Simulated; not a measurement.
# Li₃Ga₂: simulated valence spectra at two photon energies

Li₃Ga₂ (space group R3̄m, No. 166), with a = 4.367 Å and c = 13.896 Å. An LDA calculation by the program (a plane-wave cutoff of 420 eV and 10 × 10 × 10 k-points); the density of states was taken on 14 × 14 × 14 k-points. Each shell's density of states is weighted with its atomic cross section and its angular factor (linearly polarised light, analyser at 0°) and broadened (Gaussian of 0.1 eV, Lorentzian of 0.05 eV growing by 0.03 eV per eV of depth).

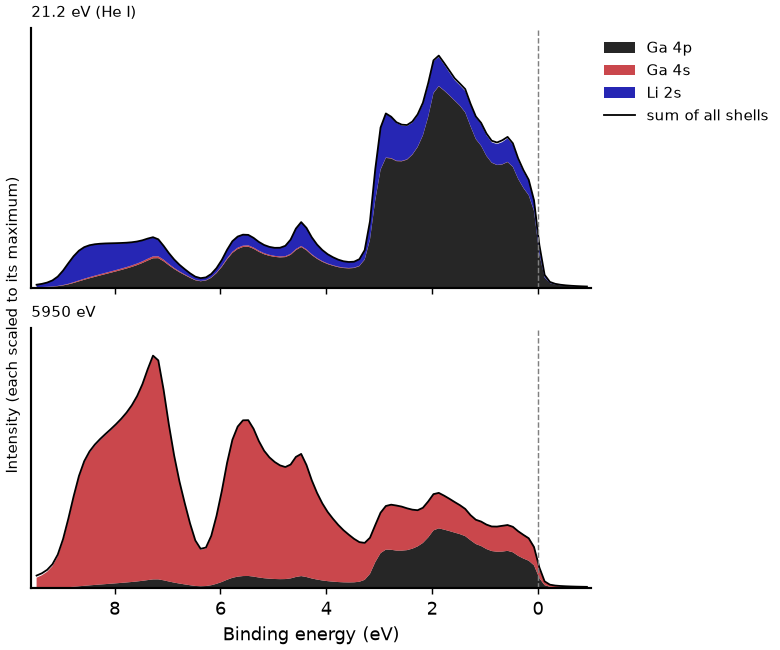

At 21.2 eV the plotted intensity is mostly Ga 4p (76 %) with Li 2s (22 %). At 5950 eV the plotted intensity is mainly Ga 4s (81 %) with Ga 4p (18 %). The share of Ga 4s grows the most on going to the higher photon energy. Between 21.2 and 5950 eV the cross section per electron falls by a factor of 71000 for Ga 4p and of 280 for Ga 4s. Another strong line lies outside the plot: Ga 3d at 14.7 eV (with 5950 eV photons). Measured levels of such inner shells lie deeper.

Measured spectra hold satellites and a background too, and their peaks are shifted by self-energy effects.

The run (SCF, states at listed k-points, bands and DOS, LDA, Li3Ga2, 5 atoms, k-mesh 10×10×10, cutoff 420 eV, dense mesh 14×14×14) took 5.4 s on 4 threads of Intel Xeon 6975P-C (Granite Rapids), shared host.
